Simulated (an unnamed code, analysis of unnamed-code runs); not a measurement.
# Charge state −2 of O_i (6-fold void) in Na2WO4 (Fd-3m), part 2 of 2

Aim: the structure, spin and electronic states of O_i (6-fold void) in Na2WO4 (Fd-3m) with charge −2. The model is a cell of 56 host atoms with 1 O put in.

unnamed code; plane-wave PAW DFT, PBEsol; relaxation and single points of a defect supercell at fixed charge in a uniform background.

So far: Starting point; Geometry, PBEsol.

## (3) Single point

Level of this step: plane-wave PAW DFT, PBEsol; single point of a charged defect supercell on the structure relaxed with PBEsol; PAW set soft_1 (unnamed code).

This run also reports how far each state near the gap is spread.

Contents of qm2.point/input.yaml:

```yaml
crystal:
  checkpoint: "../qm2.relax_smeared.run"
  host: checkpoint
total_charge: -2
basis:
  ecutwfc: 420
  xc_grid: 2
hamiltonian:
  xc: pbesol
  pseudopotentials: { kind: paw, paw: { folder: soft_1 }, xc_functional: pbe }
kpoints:
  mp_grid: { grid: [1, 1, 1] }
scf:
  occupations: { method: fermi_dirac, width: 0.01 }
  max_iter: 80
output:
  forces: true
  eigenvalues: true
  charged_corrections:
    epsilon: 2.86
    static_epsilon: 6.1
    defect_position: [0.625, 0.398085, 0.351915]
  eigenstates: { localisation: true }
  populations: true
  band_densities: [{ bands: [v1, v1] }, { bands: [c1, c1] }]
  write_density: true
  write_potential: true
  volumetric_format: npy
checkpoint:
  read: "../qm2.relax_smeared.run"
  write: "../qm2.point.run"
  compress: false
  write_wavefunctions: false
  write_every: 100000
```

The run is started by

```sh
> dft run input.yaml --threads 4 --pin off --max-ram 11304MiB --backend cpu --events-out ev --progress --plain --runs-dir out
```

Numbers of over 12 decimals in the logs are rounded to 6 here.

Output:

```text
[...]
crystal.checkpoint: the structure is that of <dir>, a `relax` run, at its step 11: its result, under pbesol at a charge of -2 e; 57 atoms read, 0 with a starting moment; crystal.structure_sha256 for this input is
[...]
Crystal: 57 atoms, lattice volume = 755.765 Å³
Basis set: ecut = 420 eV, 14771 PW (Γ), exchange–correlation on 128×128×128 points (8 copies of the dense FFT grid, shifted against one another)
Bands: 285, of which v1, the nominal top of the filled ones, is band 228 counted from 1 (227 counted from 0)
Symmetry: 1 space group operations
[...]
k-points: 1
[...]
Stability of the state it starts from, as read at its close in the unpolarized treatment: not read negative (Ritz values of 1 − χ₀K, real part plus size of imaginary part, from 0.93 to 1.2, by its mixing steps under no symmetry)
[...]
SCF iter   1: F=—  HF=-124205.075796 eV  |F-HF|=—  |Δ(HF+E_count)|=         —  Δρ=1.76e-6  dr2=2.22e-8  ethr=1.53e-11  ⟨swp⟩=4.0  Hψ=717  notcnv=0
[...]
SCF iter   2: F=-124205.075796 eV  HF=-124205.075796 eV  |F-HF|=3.96e-9  |Δ(HF+E_count)|=   3.10e-9  Δρ=8.12e-7  dr2=5.47e-9  ethr=4.87e-12  ⟨swp⟩=7.0  Hψ=1424  notcnv=0
SCF 1 converged in 2 iterations: F = -124205.075796 eV  dr2 = 5.47e-9
[...]
SCF converged after 2 iterations
Free energy (F): -124205.075796 eV
[...]
Internal energy: -124205.075796 eV  (E = F + TS)
E sigma→0 (E₀):  -124205.075796 eV
Fermi energy:    7.746937 eV
[...]
--- Forces (eV/Å), atoms counted from 1 ---
  atom   1  Na    -0.00016497    -0.00004217     0.00019932
  atom   2  Na    -0.00020246     0.00002559     0.00014593
  [... 13 atoms left out ...]
  atom  16  Na    -0.00033543     0.00019644     0.00006300
  [... 2 atoms left out ...]
  atom  19  W      0.00126140    -0.00075732    -0.00100419
  [... 4 atoms left out ...]
  atom  24  W     -0.00090063     0.00197537     0.00134926
  [... 6 atoms left out ...]
  atom  31  O     -0.00048261     0.00007249     0.00033783
  [... 3 atoms left out ...]
  atom  35  O     -0.00009072    -0.00002609    -0.00002545
  [... 3 atoms left out ...]
  atom  39  O      0.00001843    -0.00072474    -0.00073052
  [... 7 atoms left out ...]
  atom  47  O     -0.00069373    -0.00004382     0.00114681
  [... 4 atoms left out ...]
  atom  52  O     -0.00138595     0.00099183    -0.00016317
  atom  53  O      0.00023810    -0.00034746    -0.00030013
  [... 3 atoms left out ...]
  atom  57  O      0.00234749    -0.00126400    -0.00040850
  max |Σ_I F_I| component: 2.50e-4 eV/Å
--- Charged-cell corrections in eV (Makov–Payne, q = -2.000 e, ε = 2.860 of the electrons, 6.100 with the ions) ---
[...]
E_corr1          = +3.136594  (monopole, q²α_M/2εL)
  F Makov-Payne    = n/a  (the rows are of the electrons' constant alone; dft place-levels tells what screens the charge)
[...]
--- Band table (eV) ---
[...]
--- Löwdin populations: 57 sites ---
  site symbol       q [e]
     0     Na      8.2795
     1     Na      8.2809
  [... 13 atoms left out ...]
    15     Na      8.2797
  [... 2 atoms left out ...]
    18      W     12.2769
  [... 4 atoms left out ...]
    23      W     12.2921
  [... 6 atoms left out ...]
    30      O      6.8055
  [... 3 atoms left out ...]
    34      O      6.7870
  [... 3 atoms left out ...]
    38      O      6.8059
  [... 7 atoms left out ...]
    46      O      6.8247
  [... 4 atoms left out ...]
    51      O      6.7987
    52      O      6.8254
  [... 3 atoms left out ...]
    56      O      6.8263
  spilling = 0.004896 (of n_electrons = 456.000000)
--- Band densities, each state counted as filled ---
  window                                       electrons  max residual (eV)  cut levels
  bands: [v1, v1]                               2.000000            6.8e-10           0
  bands: [c1, c1]                               2.000000             2.2e-5           0
```

It took 4.4 s on 4 threads of Arm Neoverse V1, shared host; peak memory 0.91 GiB; 15 s of CPU time.

From eigenstates.tsv, first k-point; energies on the run's zero. The participation number counts the atoms that a state is spread over, of 57; bands count from 0.

```csv
spin,band,energy (eV),occupation,participation,largest share on,share
both,222,4.951,2.00,7.6,O42,0.22
both,223,4.980,2.00,7.1,O52,0.27
both,224,5.106,2.00,4.6,O42,0.37
both,225,5.473,2.00,6.1,O57,0.26
both,226,5.966,2.00,3.6,O52,0.45
both,227,6.102,2.00,4.2,O57,0.43
both,228,9.392,0.00,44.5,W18,0.05
both,229,9.467,0.00,16.2,W20,0.13
both,230,9.473,0.00,9.9,W22,0.28
both,231,9.484,0.00,15.0,W23,0.15
both,232,9.520,0.00,20.2,W22,0.11
```

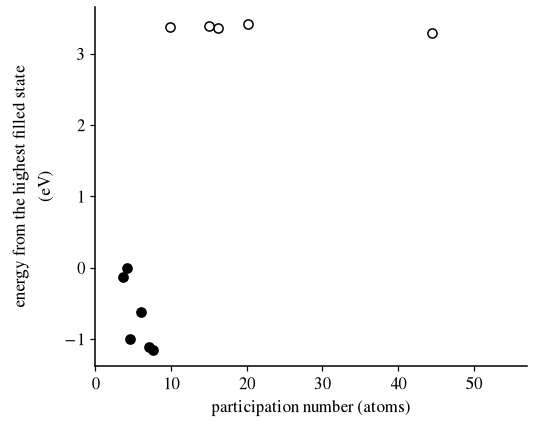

States next to the filling edge at the first k-point: energy against spread. Filled marks are occupied, open marks empty.

Under PBEsol at the zone centre alone, the highest filled state is spread over 4 of 57 atoms, and the lowest empty one, 3.29 eV above it, is spread over 45 of 57 atoms.

Löwdin populations of the atoms near the centre, and their excess over far atoms of the same element, which can also hold differences between inequivalent host sites (the log counts sites from 0):

```csv
atom,distance from the centre (Å),electrons,excess
O57,0.55,6.826,0.094
W19,1.85,12.277,-0.014
W24,1.88,12.292,0.001
O53,2.29,6.825,0.093
O35,2.34,6.787,0.054
O31,2.37,6.806,0.073
O47,2.47,6.825,0.092
O39,2.56,6.806,0.073
```

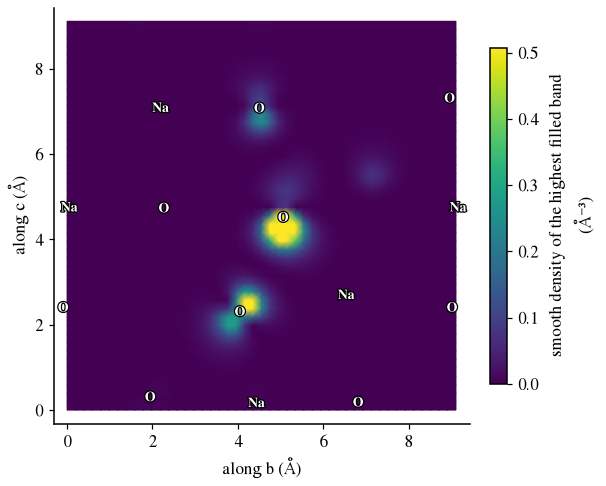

Smooth density of the highest filled band in the bc plane at fractional x = 0.625, through the centre, with atoms of Na and O within 0.45 Å of it.

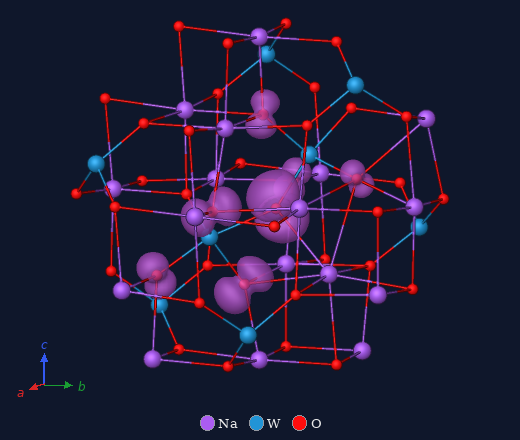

Surface of smooth density of the highest filled band = 0.051 Å⁻³, which holds about 70 % of the integral of its size. Atoms within 5.5 Å of the centre are drawn.

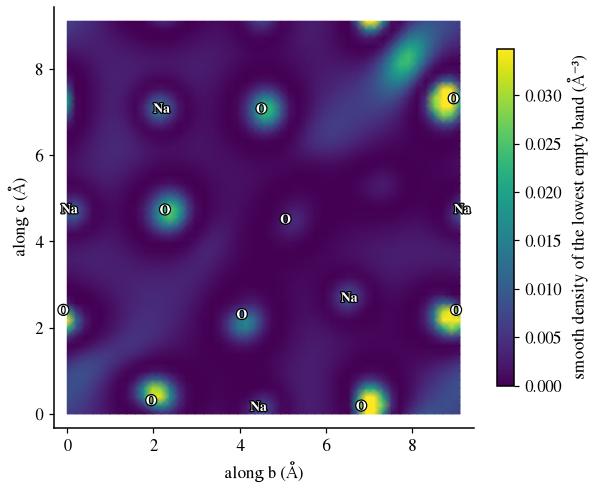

Smooth density of the lowest empty band in the bc plane at fractional x = 0.625, through the centre, with atoms of Na and O within 0.45 Å of it.

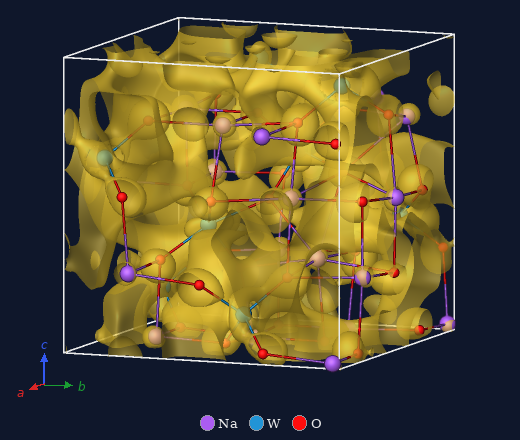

Surface of smooth density of the lowest empty band = 0.0027 Å⁻³, which holds about 70 % of the integral of its size. Bonds to atoms that aren't drawn are left out.

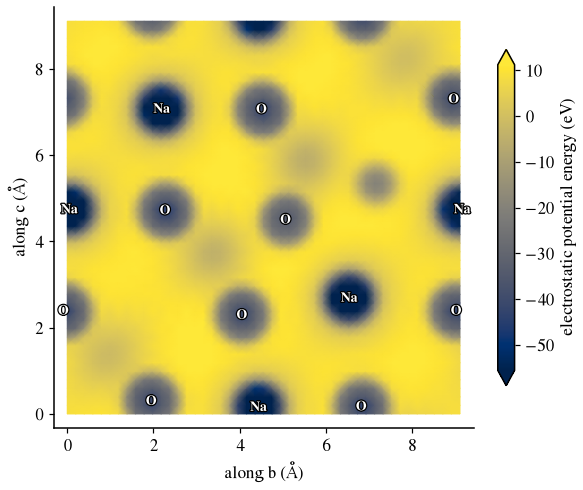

Electrostatic potential energy in the bc plane at fractional x = 0.625, through the centre, with atoms of Na and O within 0.45 Å of it. With pseudopotentials it is smooth inside the atoms' cores, unlike the true potential.

## (4) Summary of results

| Property | Result |
| --- | --- |
| charge | −2 |
| total moment | none, the run has no spin polarisation |
| energy gained in the first finished relaxation of this state as set up | 6.27 eV, from the start as set up |
| largest displacement from the places given at the start | 0.85 Å |
| neighbours of O57 | W 1.97, W 2.02, Na 2.35, Na 2.35, O 2.40, O 2.43, O 2.44 Å |
| highest filled state at the first k-point | spread over 4 of 57 atoms |
| lowest empty state at the first k-point | 3.29 eV above it, spread over 45 of 57 atoms |

In words: At charge −2 the cell relaxes by 6.27 eV from its start (a figure that depends in part on that start) in its first finished relaxation; after the last one (PBEsol) atoms stand up to 0.85 Å from the places given at the start; at the first k-point the highest filled state is spread over 4 of 57 atoms and the lowest empty one lies 3.29 eV above it. The energy fell by 6.274 eV from the randomly displaced start; against the sites as typed, O52 ends farthest off, by 0.85 Å, once the mean shift is taken out. Keep in mind: sampling at the zone centre alone can move energies of charged and open-shell states by tenths of an eV or more in cells of this size; PBEsol makes the gap too small and tends to spread out bound carriers; spin–orbit coupling, which can matter with heavy atoms, is left out.

[Logs are printed without paths, hosts, clocks, repeated set-up lines and the standing remarks that a program may print on its own settings, such as how far it seeks lower states.]

[Hosts, paths, dates, database ids (printed as entryN), source tags and the programs' standing remarks are cut or masked in the printed files.]

[A defect's name tells the site on which it was built; relaxed atoms can leave that site.]

[For some hosts the program warned that the k-mesh of the response run may be too coarse for force constants and the static dielectric constant; such warnings are not shown here.]
